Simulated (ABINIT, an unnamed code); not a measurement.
# K3AlH6 (I4/mmm): changed settings of a GW run in ABINIT

What do changed inputs do to GW on K3AlH6 (I4/mmm)?

Program: ABINIT 10.8.3. Level of theory: LDA and many-body steps on it, plane waves. Results are calculated unless marked as measured.

## 1. Starting point

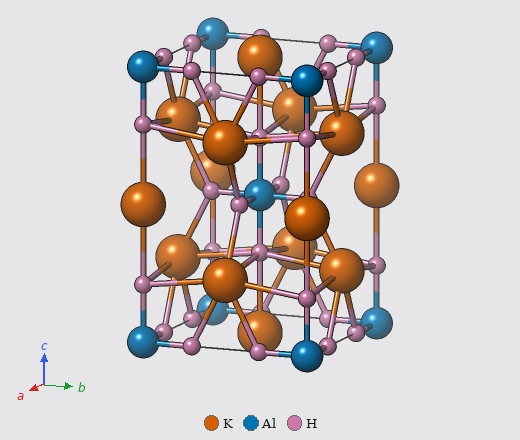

The starting structure, seen slightly off an axis (potassium orange, aluminium blue, hydrogen pink). This picture shows the conventional cell, with its axes. Some periodic images of atoms are drawn too.

Structure file:

```cif
data_structure
_symmetry_space_group_name_H-M 'I4/mmm'
_symmetry_Int_Tables_number 139
_cell_length_a 5.8526
_cell_length_b 5.8526
_cell_length_c 9.2426
_cell_angle_alpha 90.000
_cell_angle_beta 90.000
_cell_angle_gamma 90.000
_cell_volume 316.58
loop_
_atom_site_label
_atom_site_type_symbol
_atom_site_symmetry_multiplicity
_atom_site_Wyckoff_symbol
_atom_site_fract_x
_atom_site_fract_y
_atom_site_fract_z
_atom_site_occupancy
K1 K 4 d 0.50000 0.00000 0.25000 1
K2 K 2 b 0.50000 0.50000 0.00000 1
Al1 Al 2 a 0.00000 0.00000 0.00000 1
H1 H 8 i 0.70417 0.00000 0.00000 1
H2 H 4 e 0.00000 0.00000 0.20926 1
```

The cell and positions are those that the Materials Project relaxed with its own functionals (PBE, PBE+U or r2SCAN), kept fixed.

## 2. Screening, 2×2×2 mesh, 122 bands, screening to 114.3 eV

This step: ABINIT 10.8.3; RPA screening on LDA, plane waves, norm-conserving pseudopotentials.

The RPA dielectric matrix is built and inverted for each q.

Contents of run.abi:

```
acell 3*1.0 Angstrom
rprim 
  -2.926296000000 2.926296000000 4.621290000000
  2.926296000000 -2.926296000000 4.621290000000
  2.926296000000 2.926296000000 -4.621290000000
ntypat 3
znucl 19 13 1
natom 10
typat 1 1 1 2 3 3 3 3 3 3
xred 
  0.250000000000 0.750000000000 0.500000000000
  0.750000000000 0.250000000000 0.500000000000
  0.500000000000 0.500000000000 0.000000000000
  0.000000000000 0.000000000000 0.000000000000
  0.000000000000 0.704168000000 0.704168000000
  0.704168000000 0.000000000000 0.704168000000
  0.295832000000 0.000000000000 0.295832000000
  0.000000000000 0.295832000000 0.295832000000
  0.209262000000 0.209262000000 0.000000000000
  0.790738000000 0.790738000000 0.000000000000
pp_dirpath "pseudos"
pseudos "K.upf, Al.upf, H.upf"
ecut 32
ngkpt 2 2 2
nshiftk 1
shiftk 0 0 0
kptopt 1
chksymbreak 0
istwfk *1
occopt 1
irdwfk 1
optdriver 3
nband 122
ecuteps 4.2
inclvkb 2
awtr 1
symchi 1
indata_prefix "in"
outdata_prefix "out"
tmpdata_prefix "tmp"
```

Launch:

```console
$ OMP_NUM_THREADS=1 mpirun -n 4 abinit run.abi > log
```

Log:

```text
.Version 10.8.3 of ABINIT. v10.8.2 released Aug 2026.

 Symmetries : space group I4/m m m (#139); Bravais tI (body-center tetrag.)
[... echo of the input left out ...]
== DATASET  1 ==================================================================
-   mpi_nproc: 4, omp_nthreads: 1 (-1 if OMP is not activated)

--- !DatasetInfo
iteration_state: {dtset: 1, }
dimensions: {natom: 10, nkpt: 4, mband: 122, nsppol: 1, nspinor: 1, nspden: 1, mpw: 9282, }
cutoff_energies: {ecut:  32.0, pawecutdg:  -1.0, }
electrons: {nelect:   3.60000000E+01, charge:   0.00000000E+00, occopt:   1.00000000E+00, tsmear:   1.00000000E-02, }

 SCREENING: Calculation of the susceptibility and dielectric matrices

 Based on a program developped by R.W. Godby, V. Olevano, G. Onida, and L. Reining.
 Incorporated in ABINIT by V. Olevano, G.-M. Rignanese, and M. Torrent.
.Using double precision arithmetic ; gwpc =  8

[... cell and pseudopotentials left out ...]
--------------------------------------------------------------------------------

 ==== K-mesh for the wavefunctions ====
 Number of points in the irreducible wedge :     4
[... list of points left out ...]
 Together with 16 symmetry operations and time-reversal symmetry
 yields     8 points in the full Brillouin Zone.

 ==== Q-mesh for the screening function ====
 Number of points in the irreducible wedge :     4
[... list of points left out ...]
 Together with 16 symmetry operations and time-reversal symmetry
 yields     8 points in the full Brillouin Zone.

 setmesh: FFT mesh size selected  =    72x   72x   72
          total number of points  =       373248

 vcoul_init : cutoff-mode = AUXILIARY_FUNCTION
 q-points for optical limit:   1
     1)      0.000010    0.000020    0.000030

- screening: taking advantage of time-reversal symmetry
- Maximum band index for partially occupied states nbvw = 18
- Remaining bands to be divided among processors   nbcw = 104
- Number of bands treated by each node ~26

 Number of electrons calculated from density =   36.0000; Expected =   36.0000
 average of density, n =  0.033701
 r_s =    1.9205
 omega_plasma =   17.7084 [eV]

 calculating chi0 at frequencies [eV] :
  1    0.000000E+00    0.000000E+00
  2    0.000000E+00    1.770837E+01

--------------------------------------------------------------------------------
  q-point number  1        q = ( 0.000000, 0.000000, 0.000000) [r.l.u.]
--------------------------------------------------------------------------------
[... chi0 elements left out ...]
 For q-point:  0.000010 0.000020 0.000030
  dielectric constant =   3.2526
  dielectric constant without local fields =   3.7775

  Average fulfillment of the sum rule on Im[epsilon] for q-point    1 :     62.69  [%]
[... wings left out ...]
  q-point number  2        q = ( 0.500000, 0.000000, 0.000000) [r.l.u.]
--------------------------------------------------------------------------------
[... chi0 elements left out ...]
  Average fulfillment of the sum rule on Im[epsilon] for q-point    2 :     68.05  [%]

 [... 2 further q-points ...]
```

Run time: 1.7 min. Hardware: 4 MPI ranks of Intel Xeon Platinum 8488C (Sapphire Rapids), shared host; peak memory 4.9 GiB; 6.9 min of CPU time.

Numbers from this step:

* ε∞ with local fields, on this mesh, along the program's q direction: 3.253
* the same without local fields: 3.777
* plasma frequency: 17.71 eV
* plane waves in the screening matrix: 445

Local fields lower ε∞ by 14 %. On a Γ-centred mesh this coarse the value itself is usually too large, while a short band sum pulls it down.

## 3. Base

The self-energy is evaluated for the states that the input lists, and the levels follow from it, in one-shot runs by the linearised quasiparticle equation.

This step: G0W0 on LDA, plane waves, norm-conserving pseudopotentials.

run.abi, as its differences from that of step 2:

```diff
@@ -31,8 +31,17 @@
 irdwfk 1
-optdriver 3
+optdriver 4
 nband 122
+gwcalctyp 0
+ecutsigx 32
+symsigma 1
+nkptgw 2
+kptgw 
+  0.5000000000 0.5000000000 0.0000000000
+  0.0000000000 0.0000000000 0.0000000000
+bdgw 
+  17 20
+  17 20
 ecuteps 4.2
-inclvkb 2
-awtr 1
-symchi 1
+irdscr 1
+ppmodel 1
 indata_prefix "in"
```

Log:

```text
.Version 10.8.3 of ABINIT. v10.8.2 released Aug 2026.

 Symmetries : space group I4/m m m (#139); Bravais tI (body-center tetrag.)
[... echo of the input left out ...]
== DATASET  1 ==================================================================
-   mpi_nproc: 4, omp_nthreads: 1 (-1 if OMP is not activated)

--- !DatasetInfo
iteration_state: {dtset: 1, }
dimensions: {natom: 10, nkpt: 4, mband: 122, nsppol: 1, nspinor: 1, nspden: 1, mpw: 9282, }
cutoff_energies: {ecut:  32.0, pawecutdg:  -1.0, }
electrons: {nelect:   3.60000000E+01, charge:   0.00000000E+00, occopt:   1.00000000E+00, tsmear:   1.00000000E-02, }

 SIGMA: Calculation of the GW corrections

 Based on a program developped by R.W. Godby, V. Olevano, G. Onida, and L. Reining.
 Incorporated in ABINIT by V. Olevano, G.-M. Rignanese, and M. Torrent.
.Using double precision arithmetic ; gwpc =  8

[... cell and pseudopotentials left out ...]
--------------------------------------------------------------------------------

 ==== K-mesh for the wavefunctions ====
 Number of points in the irreducible wedge :     4
[... list of points left out ...]
 Together with 16 symmetry operations and time-reversal symmetry
 yields     8 points in the full Brillouin Zone.

 ==== Q-mesh for screening function ====
 Number of points in the irreducible wedge :     4
[... list of points left out ...]
 Together with 16 symmetry operations and time-reversal symmetry
 yields     8 points in the full Brillouin Zone.

 vcoul_init : cutoff-mode = AUXILIARY_FUNCTION
 q-points for optical limit:   1
     1)      0.000010    0.000020    0.000030
 setmesh: FFT mesh size selected  =   120x  120x  120
          total number of points  =      1728000

 Number of electrons calculated from density =   36.0000; Expected =   36.0000
 average of density, n =  0.033701
 r_s =    1.9205
 omega_plasma =   17.7084 [eV]

 === KS Band Gaps ===
  >>>> For spin  1
   Minimum direct gap =   1.6748 [eV], located at k-point      :   0.5000  0.5000  0.0000
   Fundamental gap    =   1.3325 [eV], Top of valence bands at :   0.5000  0.5000  0.0000
                                       Bottom of conduction at :   0.0000  0.0000  0.0000
 SIGMA fundamental parameters:
 PLASMON POLE MODEL  1
 number of plane-waves for SigmaX                 9207
 number of plane-waves for SigmaC and W            445
 number of plane-waves for wavefunctions          9207
 number of bands                                   122
 number of independent spin polarizations            1
 number of spinorial components                      1
 number of k-points in IBZ                           4
 number of q-points in IBZ                           4
 number of symmetry operations                      16
 number of k-points in BZ                            8
 number of q-points in BZ                            8
 number of frequencies for dSigma/dE                 9
 frequency step for dSigma/dE [eV]                0.25
 number of omega for Sigma on real axis              0
 max omega for Sigma on real axis  [eV]           0.00
 zcut for avoiding poles [eV]                     0.10

 EPSILON^-1 parameters (SCR file):
 dimension of the eps^-1 matrix on file            445
 dimension of the eps^-1 matrix used               445
 number of plane-waves for wavefunctions          9207
 number of bands                                   122
 number of q-points in IBZ                           4
 number of frequencies                               2
 number of real frequencies                          1
 number of imag frequencies                          1

 matrix elements of self-energy operator (all in [eV])

 Perturbative Calculation

--- !SelfEnergy_ee
iteration_state: {dtset: 1, }
kpoint     : [   0.500,    0.500,    0.000, ]
spin       : 1
KS_gap     :    1.675
QP_gap     :    3.713
Delta_QP_KS:    2.038
data: !SigmaeeData |
     Band     E0 <VxcDFT>   SigX SigC(E0)      Z dSigC/dE  Sig(E)    E-E0       E
       17   1.173 -10.272 -12.815   1.555   0.796  -0.256 -11.058  -0.787   0.386
       18   2.659 -11.422 -13.976   1.730   0.789  -0.268 -12.072  -0.650   2.009
       19   4.334  -7.708  -3.158  -2.899   0.841  -0.189  -6.320   1.389   5.722
       20   4.690  -8.116  -3.788  -2.803   0.834  -0.200  -6.845   1.271   5.961

--- !SelfEnergy_ee
iteration_state: {dtset: 1, }
kpoint     : [   0.000,    0.000,    0.000, ]
spin       : 1
KS_gap     :    2.919
QP_gap     :    4.931
Delta_QP_KS:    2.013
data: !SigmaeeData |
     Band     E0 <VxcDFT>   SigX SigC(E0)      Z dSigC/dE  Sig(E)    E-E0       E
       17   0.644 -10.140 -12.908   1.747   0.792  -0.263 -10.948  -0.809  -0.165
       18   1.072 -10.951 -13.994   2.042   0.784  -0.276 -11.736  -0.785   0.288
       19   3.991  -8.167  -3.850  -2.839   0.831  -0.203  -6.939   1.228   5.219
       20   5.572  -8.175  -3.251  -2.946   0.838  -0.194  -6.518   1.657   7.229

== END DATASET(S) ==============================================================
================================================================================

 -outvars: echo values of variables after computation  --------
           etotal      0.0000000000E+00
            nband         122
             nkpt           4
          spgroup         139
 [... the other variables as echoed above ...]

 Calculation completed.
```

It took 33 s on 4 MPI ranks; peak memory 4.6 GiB.

Numbers from this step:

```yaml
g0w0_gap_on_the_points_computed: 3.210 eV
starting_gap_on_the_mesh: 1.333 eV
k_of_the_valence_top: 0.5, 0.5, 0
k_of_the_conduction_bottom: 0, 0, 0
z_at_the_valence_top: 0.789
z_at_the_conduction_bottom: 0.831
least_direct_g0w0_gap_on_the_computed_points: 3.713 eV
```

The gap on the mesh goes from 1.33 eV to 3.21 eV, a correction of +1.88 eV.

## 4. Smaller part of the screening matrix

run.abi, as its differences from that of step 3:

```diff
@@ -43,3 +43,3 @@
   17 20
-ecuteps 4.2
+ecuteps 1.1
 irdscr 1
```

Log:

```text
.Version 10.8.3 of ABINIT. v10.8.2 released Aug 2026.

 Symmetries : space group I4/m m m (#139); Bravais tI (body-center tetrag.)
[... echo of the input left out ...]
== DATASET  1 ==================================================================
-   mpi_nproc: 4, omp_nthreads: 1 (-1 if OMP is not activated)

--- !DatasetInfo
iteration_state: {dtset: 1, }
dimensions: {natom: 10, nkpt: 4, mband: 122, nsppol: 1, nspinor: 1, nspden: 1, mpw: 9282, }
cutoff_energies: {ecut:  32.0, pawecutdg:  -1.0, }
electrons: {nelect:   3.60000000E+01, charge:   0.00000000E+00, occopt:   1.00000000E+00, tsmear:   1.00000000E-02, }

 SIGMA: Calculation of the GW corrections

 Based on a program developped by R.W. Godby, V. Olevano, G. Onida, and L. Reining.
 Incorporated in ABINIT by V. Olevano, G.-M. Rignanese, and M. Torrent.
.Using double precision arithmetic ; gwpc =  8

[... cell and pseudopotentials left out ...]
--------------------------------------------------------------------------------

 ==== K-mesh for the wavefunctions ====
 Number of points in the irreducible wedge :     4
[... list of points left out ...]
 Together with 16 symmetry operations and time-reversal symmetry
 yields     8 points in the full Brillouin Zone.

 ==== Q-mesh for screening function ====
 Number of points in the irreducible wedge :     4
[... list of points left out ...]
 Together with 16 symmetry operations and time-reversal symmetry
 yields     8 points in the full Brillouin Zone.

 vcoul_init : cutoff-mode = AUXILIARY_FUNCTION
 q-points for optical limit:   1
     1)      0.000010    0.000020    0.000030
 setmesh: FFT mesh size selected  =   120x  120x  120
          total number of points  =      1728000

 Number of electrons calculated from density =   36.0000; Expected =   36.0000
[...]
number of omega for Sigma on real axis              0
 max omega for Sigma on real axis  [eV]           0.00
 zcut for avoiding poles [eV]                     0.10

 EPSILON^-1 parameters (SCR file):
 dimension of the eps^-1 matrix on file            445
 dimension of the eps^-1 matrix used                61
 number of plane-waves for wavefunctions          9207
 number of bands                                   122
 number of q-points in IBZ                           4
 number of frequencies                               2
 number of real frequencies                          1
 number of imag frequencies                          1

 matrix elements of self-energy operator (all in [eV])

 Perturbative Calculation

--- !SelfEnergy_ee
iteration_state: {dtset: 1, }
kpoint     : [   0.500,    0.500,    0.000, ]
spin       : 1
KS_gap     :    1.675
QP_gap     :    3.562
Delta_QP_KS:    1.887
data: !SigmaeeData |
     Band     E0 <VxcDFT>   SigX SigC(E0)      Z dSigC/dE  Sig(E)    E-E0       E
       17   1.173 -10.272 -12.815   1.649   0.819  -0.220 -11.004  -0.732   0.441
       18   2.659 -11.422 -13.976   1.839   0.817  -0.224 -12.006  -0.584   2.075
       19   4.334  -7.708  -3.158  -3.003   0.842  -0.187  -6.405   1.304   5.637
[...]
--- !SelfEnergy_ee
iteration_state: {dtset: 1, }
kpoint     : [   0.000,    0.000,    0.000, ]
spin       : 1
KS_gap     :    2.919
QP_gap     :    4.911
Delta_QP_KS:    1.992
data: !SigmaeeData |
     Band     E0 <VxcDFT>   SigX SigC(E0)      Z dSigC/dE  Sig(E)    E-E0       E
[...]
19   3.991  -8.167  -3.850  -2.859   0.835  -0.197  -6.950   1.217   5.208
       20   5.572  -8.175  -3.251  -3.064   0.840  -0.190  -6.612   1.563   7.135

== END DATASET(S) ==============================================================
================================================================================

 -outvars: echo values of variables after computation  --------
           etotal      0.0000000000E+00
            nband         122
             nkpt           4
          spgroup         139
 [... the other variables as echoed above ...]

 Calculation completed.
```

It took 24 s on 4 MPI ranks; peak memory 4.4 GiB; 96 s of CPU time.

This step gave:

| Item | Value |
| --- | --- |
| G0W0 gap on the points computed | 3.133 eV |
| starting gap on the mesh | 1.333 eV |
| k of the valence top | 0.5, 0.5, 0 |
| k of the conduction bottom | 0, 0, 0 |
| Z at the valence top | 0.817 |
| Z at the conduction bottom | 0.835 |
| least direct G0W0 gap on the computed points | 3.562 eV |

[end of part 1 of 2]

[Paths, hosts, dates, memory and timing lines, banners, echoed tables and standing remarks are left out of the program output.]

[Logs are printed without paths, hosts, clocks, repeated set-up lines and the standing remarks that a program may print on its own settings, such as how far it seeks lower states.]

[Runs of the session that timed out or met a known fault of the program may be left out.]

[Hosts, paths, dates, database ids (printed as entryN), source tags and the programs' standing remarks are cut or masked in the printed files.]

[G0W0 gaps are taken among the corrected bands and points alone; a level outside them can change the order at an edge.]

[Where the unnamed code stands beside ABINIT at settings called matched, ABINIT's density can come from a denser mesh and the files from another edition; pairs whose starting gaps differed by over 0.03 eV were left out, so agreement reads better than it is.]
